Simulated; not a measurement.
# Cl_O in HfO₂: formation energy and charge states

Cl on an O site (Cl_O) in HfO₂ (P2₁/c), in a supercell of 96 atoms. The energies are r²SCAN results of an electronic-structure code. Formation energies are given with chemical potentials of the pure elements. For O that is the O-rich limit. Other conditions shift all charge states alike, by an amount that depends on the compounds of Cl too. Each straight piece belongs to one charge state, whose charge is the slope; dots mark the transition levels.

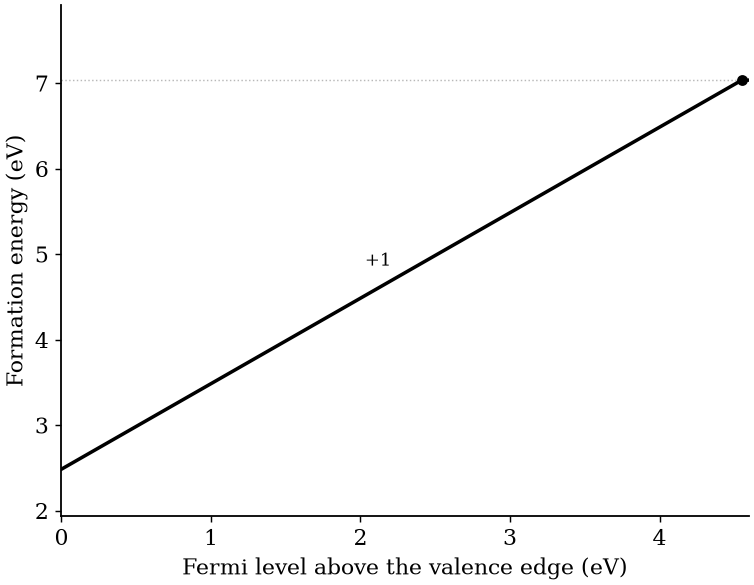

**Which charge state is the lowest with the Fermi level 3.7 eV above the valence edge, and what does the defect cost there?** +1, at 6.19 eV.

**Where is the level ε(+1/0)?** 4.55 eV above the valence edge, which is 0.05 eV below the conduction edge.

**Does it act as a donor or an acceptor when the Fermi level is in the middle of the gap?** As a donor: it is positively charged.

Levels within about 0.2 eV of a band edge can't be told from shallow ones in a cell of 96 atoms. Charge states from +1 to 0 were run. The corrections for finite cell size reach 0.21 eV. The gap is 4.60 eV in r²SCAN, as a rule still less than the measured one. The chemical potential of Cl is that of the pure element; where a compound with the host's elements holds it more firmly, the true limit is lower, which raises all these energies alike and leaves the levels alone.

Values given without a source come from calculations.

Wall times in the study that this comes from, which may hold more runs than are used here, on shared hosts:

| run | level | formula | atoms | charge | k-mesh | cutoff | hardware | runs | wall time |
| --- | --- | --- | --- | --- | --- | --- | --- | --- | --- |
| cell relaxation | r2SCAN | HfO2 | 12 | 0 | 6×6×6 | 500 eV | 1 × NVIDIA GB200 (shared by up to 2 runs) with 32 threads of Arm Neoverse V2 | 1 | 8.4 s |
| SCF | r2SCAN | HfO2 | 12 | 0 | 6×6×6 | 500 eV | 1 × NVIDIA GB200 (shared by up to 2 runs) with 32 threads of Arm Neoverse V2 | 1 | 2.4 s |
| SCF | r2SCAN | HfO2 | 96 | 0 | 1×1×1 | 500 eV | 1 × NVIDIA GB200 (shared by up to 2 runs) with 32 threads of Arm Neoverse V2 | 1 | 3 s |
| relaxation of atoms | r2SCAN | HfO2 | 96 | 0 | 1×1×1 | 500 eV | 1 × NVIDIA GB200 (shared by up to 2 runs) with 32 threads of Arm Neoverse V2 | 2 | 2.6 to 6 s each |
| relaxation of atoms | r2SCAN, spin-polarised | Hf32ClO63 | 96 | 0 | 1×1×1 | 500 eV | 1 × NVIDIA GB200 (shared by up to 2 runs) with 32 threads of Arm Neoverse V2 | 1 | 20 s |
| relaxation of atoms | r2SCAN | Hf32ClO63 | 96 | +1 | 1×1×1 | 500 eV | 1 × NVIDIA GB200 (shared by up to 2 runs) with 32 threads of Arm Neoverse V2 | 1 | 9.7 s |
| relaxation of atoms | r2SCAN | HfO2 | 24 | 0 | 1×2×2 | 500 eV | 1 × NVIDIA GB200 (shared by up to 2 runs) with 32 threads of Arm Neoverse V2 | 1 | 1.9 s |
| SCF and bands | r2SCAN | HfO2 | 12 | 0 | 6×6×6 | 500 eV | 1 × NVIDIA GB200 (shared by up to 2 runs) with 32 threads of Arm Neoverse V2 | 2 | 6 to 6.6 s each |
| SCF and fields at the nuclei, from a saved state | r2SCAN, spin-polarised | Hf32ClO63 | 96 | 0 | 2×2×2 | 500 eV | 1 × NVIDIA GB200 (shared by up to 2 runs) with 32 threads of Arm Neoverse V2 | 1 | 18 s |
| SCF, from a saved state | r2SCAN | Hf32ClO63 | 96 | +1 | 2×2×2 | 500 eV | 1 × NVIDIA GB200 (shared by up to 2 runs) with 32 threads of Arm Neoverse V2 | 1 | 6.4 s |
| SCF, from a saved state | r2SCAN, spin-polarised | Hf32ClO63 | 96 | 0 | 2×2×2 | 500 eV | 1 × NVIDIA GB200 (shared by up to 2 runs) with 32 threads of Arm Neoverse V2 | 1 | 10 s |
| SCF | r2SCAN | HfO2 | 24 | 0 | 2×4×4 | 500 eV | 1 × NVIDIA GB200 (shared by up to 2 runs) with 32 threads of Arm Neoverse V2 | 1 | 1.8 s |
| place-levels (post-processing) | r2SCAN | Hf32ClO63 | 96 | 0 | – | – | 32 threads of Arm Neoverse V2 | 1 | 0.24 s |

Each time is that of one step. Some steps read the files of earlier runs, which need not all be listed here.
